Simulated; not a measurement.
**Molecular dynamics of MgH₇Cl₂O₁₂ (part 3 of 3)**

MgH₇Cl₂O₁₂ (defect cell, 22 atoms in the cell); DFT PBEsol, scalar-relativistic, plane waves, PAW, no spin polarisation; cutoff 420 eV, 2×2×2 k-mesh, Fermi–Dirac smearing of 0.05 eV. The structure derives from an entry of the Crystallography Open Database. It belongs to a series of runs on one base structure; here: dynamics from the start.

Geometry of the input (Å; fractional positions):
```
5.7401  -4.0008  0.0000
5.7401  4.0008  0.0000
-2.2542  0.0000  5.4917
Mg 0.0000  0.0000  0.0000
H  0.7240  0.3480  0.1210
H  0.6520  0.2760  0.8790
H  0.2760  0.6520  0.8790
H  0.3480  0.7240  0.1210
H  0.9750  0.7770  0.2220
H  0.0250  0.2230  0.7780
H  0.7770  0.9750  0.2220
Cl 0.2974  0.2974  0.3935
Cl 0.7026  0.7026  0.6065
O  0.1627  0.1627  0.3207
O  0.8373  0.8373  0.6793
O  0.1863  0.4779  0.3056
O  0.5221  0.8137  0.6944
O  0.8137  0.5221  0.6944
O  0.4779  0.1863  0.3056
O  0.3507  0.3507  0.6526
O  0.6493  0.6493  0.3474
O  0.7487  0.2513  0.0000
O  0.2513  0.7487  0.0000
O  0.8987  0.8987  0.2218
O  0.1013  0.1013  0.7782
```

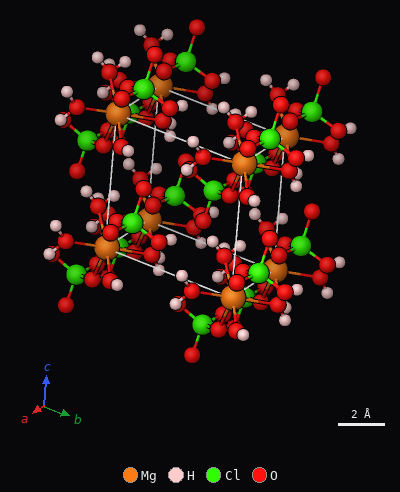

**Figure 1.** The geometry at step 60 of the log (ball-and-stick view of the cell of the calculation, seen slightly off an axis).

### Trajectory as extended XYZ, continued
```
22
Lattice="5.7401 -4.0008 0.0000 5.7401 4.0008 0.0000 -2.2542 0.0000 5.4917" Properties=species:S:1:pos:R:3:forces:R:3 step=20 time_fs=10.0 energy=-10853.70660 temperature=1603.0
Mg   -0.0002    0.0091    0.0176    0.0705   0.3885  -0.3113
H     6.0357   -1.2777    0.6637    0.1543   0.1660   0.7256
H     3.5157   -1.5214    4.7396    0.2881   5.1536  -9.9336
H     3.3640    1.4701    4.9762   -2.7287  -7.2369  -7.6983
H     5.9708    1.6602    0.7583    1.9445  -4.6968   9.1981
H     9.1952   -0.6180    1.3251   -3.4438  -5.5829   0.4894
H    -0.2196    0.6425    4.6067    5.1198   8.2267   2.8352
H     9.3365    0.5860    1.1818   -4.0149   7.8406  -0.9706
Cl    2.5796   -0.0832    2.1089   -0.3367   4.3523  -2.2858
Cl    6.6710    0.0488    3.4005   -2.4032  -1.3631  -2.6240
O     1.1799   -0.0924    1.6683   -0.4182  -0.1109  -0.0312
O     8.1032    0.0711    3.7105   -0.1589   0.4217   0.2235
O     3.1544    1.2474    1.5983   -0.3793  -2.8319   0.1556
O     5.9212    1.2249    3.8043    1.1315  -0.6812   0.3116
O     6.0588   -1.1931    3.8951    0.6168   1.0404   0.3687
O     3.2060   -1.2563    1.6391    1.0049  -0.6198  -0.2111
O     2.5468    0.0648    3.5030    0.3951  -0.6219   2.7227
O     6.5481   -0.0488    1.8753    0.7503   0.5177   1.4720
O     5.7381   -1.9079   -0.0154   -0.5022  -5.5849   9.3812
O     5.8225    2.0630    0.0359    0.5626  10.9490  -1.4393
O     9.8898   -0.0633    1.3098    7.2107  -1.9627   0.4363
O    -0.6105   -0.0565    4.3331   -4.8632  -7.7636  -2.8149
22
Lattice="5.7401 -4.0008 0.0000 5.7401 4.0008 0.0000 -2.2542 0.0000 5.4917" Properties=species:S:1:pos:R:3:forces:R:3 step=30 time_fs=15.0 energy=-10852.16324 temperature=983.1
Mg   -0.0002    0.0188    0.0232   -0.3001   0.8512  -0.3603
H     6.2121   -1.0686    0.6157   -1.6308  -3.0645  -1.1008
H     3.5992   -1.2999    4.4469   -0.9151  -2.3748   3.7650
H     3.2534    1.2270    4.7938    1.2465   3.3419   2.4546
H     6.1074    1.5052    1.0801   -0.8492   1.5582  -3.6947
H     8.9498   -0.7143    1.4888    4.3637   1.1700  -0.3948
H     0.1299    0.7413    4.8289   -2.9454  -3.3652  -2.0001
H     9.0969    0.7558    1.1790    3.8849  -2.1902   0.6532
Cl    2.5933   -0.0736    2.0438    0.3821   1.1188   0.9248
Cl    6.6411    0.0624    3.4196   -1.9969  -1.1551  -1.1340
O     1.1861   -0.1410    1.6234    0.8292  -0.0376   0.9004
O     8.1164    0.1141    3.7034   -1.7549   0.3062  -0.2978
O     3.1676    1.2368    1.5595   -0.3144  -2.6330  -0.1068
O     5.8462    1.2501    3.8079    1.9025  -1.6704  -0.1667
O     6.0413   -1.1984    3.9455    1.0207   1.8401  -0.1836
O     3.2848   -1.3426    1.6038   -0.8658   2.8133   1.0292
O     2.5533    0.0855    3.5718    0.6448  -1.1017  -1.4978
O     6.4968   -0.0642    1.8637    0.8230   1.1737   1.3094
O     5.7306   -1.8880    0.0023    2.2464   4.9585  -2.5105
O     5.8616    2.1046    0.0527   -0.5600  -6.5799   0.8158
O     9.9335   -0.0960    1.3472   -8.3782   1.4199  -0.1693
O    -0.6334   -0.0872    4.3581    3.1672   3.6208   1.7648
22
Lattice="5.7401 -4.0008 0.0000 5.7401 4.0008 0.0000 -2.2542 0.0000 5.4917" Properties=species:S:1:pos:R:3:forces:R:3 step=40 time_fs=20.0 energy=-10854.11424 temperature=1641.0
Mg   -0.0032    0.0357    0.0253   -0.3973   0.4686  -0.4753
H     6.2265   -1.1485    0.6570   -1.3364  -1.8292  -1.1082
H     3.5129   -1.4708    4.7139    0.1357   4.4118  -9.3277
H     3.3387    1.5100    4.9664   -2.1323  -4.0225  -4.6316
H     6.1049    1.5997    0.8164    1.1785  -2.4237   3.8724
H     9.3648   -0.7957    1.6011   -3.1187  -3.3566   1.2169
H     0.0434    0.3574    4.7215    6.5682   4.0993   2.6508
H     9.5395    0.6764    1.2912   -4.0126   6.6966  -0.0914
Cl    2.6100   -0.0570    1.9868    0.9890  -2.5059   3.8204
Cl    6.5983    0.0680    3.4281   -1.0452  -0.8298  -2.2190
O     1.2022   -0.1890    1.5904    0.9219   0.2442   0.8388
O     8.1050    0.1609    3.6935   -2.1782   0.1480   0.0191
O     3.1761    1.1888    1.5194    0.1661  -0.8554  -0.6277
O     5.7995    1.2515    3.8102    1.7674  -1.4926  -0.0336
O     6.0387   -1.1774    3.9936    0.8909   1.4904  -0.0975
O     3.3504   -1.3876    1.5827   -1.7991   4.2263   1.0805
O     2.5682    0.0906    3.6173    0.2867  -0.8085  -3.8613
O     6.4585   -0.0640    1.8743    0.7077   0.6465   2.1672
O     5.7404   -1.8332   -0.0181    1.0624  -3.2580  10.6924
O     5.8937    2.0747    0.0787    0.5834   5.3926   0.5008
O     9.8904   -0.1074    1.3803    7.0696  -2.7586  -1.3707
O    -0.6252   -0.0825    4.3999   -6.3075  -3.6836  -3.0153
22
Lattice="5.7401 -4.0008 0.0000 5.7401 4.0008 0.0000 -2.2542 0.0000 5.4917" Properties=species:S:1:pos:R:3:forces:R:3 step=50 time_fs=25.0 energy=-10852.81791 temperature=1104.5
Mg   -0.0107    0.0574    0.0234   -0.8941   0.4410  -0.2108
H     6.1808   -1.3380    0.8021   -0.4807   0.3373  -1.6725
H     3.4046   -1.3278    4.4029    0.3332  -0.5395   4.2388
H     3.2358    1.4531    4.6907    1.6999   1.5631   3.2313
H     6.2516    1.3516    0.9754   -1.1364   1.6724  -2.9304
H     9.5985   -1.1166    1.8486    0.4632   4.5892  -1.1318
H     0.4770    0.2133    4.7446   -4.6971  -1.3115  -1.6073
H     9.6531    1.0022    1.5178   -0.3493  -4.3506   0.7690
Cl    2.6310   -0.0573    1.9556   -0.5855  -4.9710   4.2432
Cl    6.5500    0.0683    3.4237    0.9222   0.2230  -0.6045
O     1.2326   -0.2325    1.5713    1.1918   0.4701   1.1175
O     8.0616    0.2091    3.6833   -2.1421  -0.0500   0.0204
O     3.1883    1.1306    1.4696    1.2084   1.5782  -1.2805
O     5.7791    1.2316    3.8117    0.9245  -0.4803   0.0713
O     6.0489   -1.1357    4.0389    0.3204   0.2119  -0.2070
O     3.3897   -1.3713    1.5777   -1.5062   3.7316   0.8527
O     2.5885    0.0830    3.6090    0.6550  -0.7243  -3.0174
O     6.4307   -0.0532    1.9135    0.2454   0.3583   0.6142
O     5.7524   -1.8010   -0.0051   -0.2020  -0.0673  -2.4799
O     5.9226    2.0703    0.1007   -0.9126  -4.5573  -0.7535
O     9.8788   -0.1201    1.3935    0.0358   0.4798  -0.0579
O    -0.6460   -0.0875    4.4265    4.9063   1.3958   0.7950
22
Lattice="5.7401 -4.0008 0.0000 5.7401 4.0008 0.0000 -2.2542 0.0000 5.4917" Properties=species:S:1:pos:R:3:forces:R:3 step=60 time_fs=30.0 energy=-10855.77195 temperature=2113.6
Mg   -0.0254    0.0827    0.0191   -0.2463   0.3266  -0.2832
H     6.1957   -1.2458    0.8809   -1.5903  -1.2989  -3.0416
H     3.3624   -1.2371    4.7791   -0.8331   3.7375  -4.3899
H     3.3685    1.5453    4.8491   -0.5105  -1.1143  -1.4498
H     6.2548    1.2796    0.8252   -0.8624   2.0570  -1.6550
H     9.7868   -0.7741    1.9756   -0.4175  -5.2450   3.7586
H     0.2408   -0.0723    4.5413    7.4804   0.0419   0.6139
H     9.6250    0.6042    1.9011   -1.0239   3.1347   1.4844
Cl    2.6507   -0.0873    1.9537    1.2935  -1.7351   3.8595
Cl    6.5087    0.0696    3.4153    2.1339   0.4385   0.4110
O     1.2762   -0.2687    1.5675   -0.7181   0.3429   0.5477
O     7.9886    0.2556    3.6738   -0.7969  -0.1466   0.2454
O     3.2151    1.0918    1.4040    0.3192   0.6759  -0.4269
O     5.7723    1.2058    3.8145   -0.3757   1.1354   0.4510
O     6.0633   -1.0919    4.0808   -0.3391  -1.2043   0.1434
O     3.4058   -1.3014    1.5855   -0.7567   1.5005   0.5646
O     2.6165    0.0655    3.5530    0.1819  -0.3681  -3.1832
O     6.4075   -0.0390    1.9600   -0.0811  -0.4631  -1.3600
O     5.7523   -1.7891   -0.0294    2.3719  -3.0484   7.7222
O     5.9393    2.0285    0.1082    0.8044  -1.3586   2.7163
O     9.8808   -0.1189    1.3976    1.6500   2.4317  -5.5409
O    -0.6222   -0.0811    4.4559   -7.6837   0.1599  -1.1873
22
Lattice="5.7401 -4.0008 0.0000 5.7401 4.0008 0.0000 -2.2542 0.0000 5.4917" Properties=species:S:1:pos:R:3:forces:R:3 step=70 time_fs=35.0 energy=-10853.82274 temperature=1299.7
Mg   -0.0430    0.1106    0.0132   -0.1572   0.1613   0.2752
H     6.0443   -1.2239    0.6688    1.1290   0.5622   2.8257
H     3.2419   -0.8715    4.8503    0.4776  -4.0064   0.7515
H     3.4112    1.4308    4.6888    0.8884   1.9817   2.9301
H     6.2635    1.1983    0.7129   -0.4072   1.7140  -0.3945
H    10.0131   -0.8249    2.2989    0.4158   1.3659  -4.0883
H     0.5014   -0.4108    4.3173   -4.8930   1.5003   0.6595
H     9.4860    0.4138    2.3258    0.9022  -0.1724  -3.9535
Cl    2.6759   -0.1267    1.9757   -0.2288   4.5136   0.3317
Cl    6.4816    0.0732    3.4084    1.2730  -0.0794   0.3555
O     1.3104   -0.2987    1.5731   -1.3914   0.2410   0.5146
O     7.9075    0.2993    3.6688    1.8095   0.0737   0.7038
O     3.2463    1.0642    1.3343   -0.6559  -0.5015   0.9954
O     5.7601    1.1973    3.8244   -1.3537   2.2130   0.8631
O     6.0729   -1.0658    4.1235   -0.5636  -1.5499   0.1341
O     3.4137   -1.2153    1.6003    2.2944  -3.8887  -0.5982
O     2.6473    0.0432    3.4571    0.0593   0.1565   0.3131
O     6.3836   -0.0308    1.9880   -0.3008  -0.7099  -1.9439
O     5.7663   -1.7991   -0.0136   -1.6771   2.5398  -3.8369
O     5.9527    1.9937    0.1268   -1.0482  -3.6146  -3.0789
O     9.8900   -0.1007    1.3810   -1.1425  -1.0629   7.8070
O    -0.6322   -0.0686    4.4763    4.5702  -1.4375  -1.5662
22
Lattice="5.7401 -4.0008 0.0000 5.7401 4.0008 0.0000 -2.2542 0.0000 5.4917" Properties=species:S:1:pos:R:3:forces:R:3 step=80 time_fs=40.0 energy=-10854.67214 temperature=1538.8
Mg   -0.0609    0.1393    0.0091    0.4707   0.1951  -0.1958
H     6.0858   -1.1696    0.9136   -1.0861  -2.2545  -2.9529
H     3.1782   -1.1520    4.9484   -2.5125   4.2052  -4.0584
H     3.5006    1.5093    4.7705   -0.1167  -0.6838  -0.7804
H     6.3286    1.1171    0.8420   -1.4238   2.9431  -2.2234
H    10.3116   -0.7782    1.9182    0.8575  -2.1648   1.3267
H     0.0907   -0.4963    4.2225    7.0350  -4.3710  -2.4543
H     9.4611    0.3635    2.0708   -2.8559   3.4364   3.8119
Cl    2.6991   -0.1376    1.9998   -1.2759   5.2001  -3.7963
Cl    6.4637    0.0772    3.4074   -0.2117   0.6470   3.5801
O     1.3233   -0.3243    1.5851   -1.3675   0.2312   0.0801
O     7.8525    0.3425    3.6728    2.6185   0.0920   0.3544
O     3.2678    1.0318    1.2795   -0.9149  -0.2407   1.1783
O     5.7302    1.2181    3.8443   -0.8444   0.8121  -0.2336
O     6.0743   -1.0620    4.1654   -0.3705  -0.7895  -0.9550
O     3.4531   -1.1854    1.6058    3.1892  -5.6314  -1.3471
O     2.6786    0.0240    3.3679    0.1558   0.8920   4.6507
O     6.3560   -0.0331    1.9836   -0.4382  -0.8591  -2.9728
O     5.7636   -1.7840   -0.0301    3.5412  -2.7185   7.2587
O     5.9503    1.9491    0.1082    0.8435  -1.9311   2.8510
O     9.8901   -0.0958    1.4470    2.3527  -1.4612  -5.3119
O    -0.6054   -0.0705    4.4767   -7.6459   4.4516   2.1900
22
Lattice="5.7401 -4.0008 0.0000 5.7401 4.0008 0.0000 -2.2542 0.0000 5.4917" Properties=species:S:1:pos:R:3:forces:R:3 step=90 time_fs=45.0 energy=-10853.38498 temperature=985.8
Mg   -0.0751    0.1692    0.0037    0.1815   0.2811  -0.4739
H     5.9675   -1.4473    0.7972    0.6984   3.4459   5.2255
H     2.9154   -1.2154    4.7157    2.4761  -1.4928   3.4890
H     3.5743    1.4301    4.6221    0.5977   0.9577   3.7073
H     6.2472    1.3778    0.8066    1.2006  -2.6643   2.1150
H    10.6344   -0.9024    1.5994   -3.2957   2.1209   1.6853
H     0.0701   -0.8964    3.9671   -2.9965   3.1272   2.1943
H     9.2492    0.6082    2.0407    2.8465  -2.8781  -0.8968
Cl    2.7158   -0.1169    1.9960    1.3298  -0.1705  -7.6108
Cl    6.4450    0.0840    3.4243   -0.8707  -0.0368  -0.3731
O     1.3165   -0.3458    1.5992   -0.5954   0.2445   0.1729
O     7.8375    0.3864    3.6832    2.3064   0.2161   0.3938
O     3.2750    0.9964    1.2443   -0.9497   0.2400   1.2520
O     5.6883    1.2521    3.8623   -0.3959   0.1259  -0.2683
O     6.0702   -1.0697    4.1937   -0.1244   0.2063  -1.0118
O     3.5326   -1.2317    1.5951   -0.2931  -1.4086   0.3667
O     2.7112    0.0182    3.3499    0.1506   1.1194   6.5848
O     6.3234   -0.0468    1.9452   -0.0360  -0.2731   1.5019
O     5.7830   -1.7729   -0.0014   -3.2178  -2.3659  -8.8640
O     5.9479    1.8988    0.1115   -2.4989   2.2445  -5.9571
O     9.9049   -0.1020    1.4919    0.8743   0.1377  -0.8844
O    -0.6112   -0.0513    4.4821    2.6121  -3.1769  -2.3482
```

### Results in brief

| quantity | value |
| --- | --- |
| outcome | finished |
| mean temperature over the second half | 1545 K |
| trajectory | 90 steps, 45 fs |
| ensemble | nvt_nose_hoover |
| temperature in the input | 1200.0 K |
| time step | 0.5 fs |
| electrons treated | 103 |
| potential energy (free energy of the electrons) (last step) | −10853.3850 eV |
| Fermi energy (last step) | 0.457 eV |
| largest force (length of the vector) (last step) | 9.722 eV/Å |
| hardware | 1 thread of Intel Xeon @ 2.50GHz (Skylake/Cascade Lake), 16 GiB of memory available, shared host |
| wall time | 12 min |
| peak memory | 0.69 GiB |

### Remarks

The cell holds an odd number of electrons but the run has no spin polarisation. The k-point mesh may be coarse for a cell of this size, so the results may not be converged. So short a trajectory is not equilibrated.
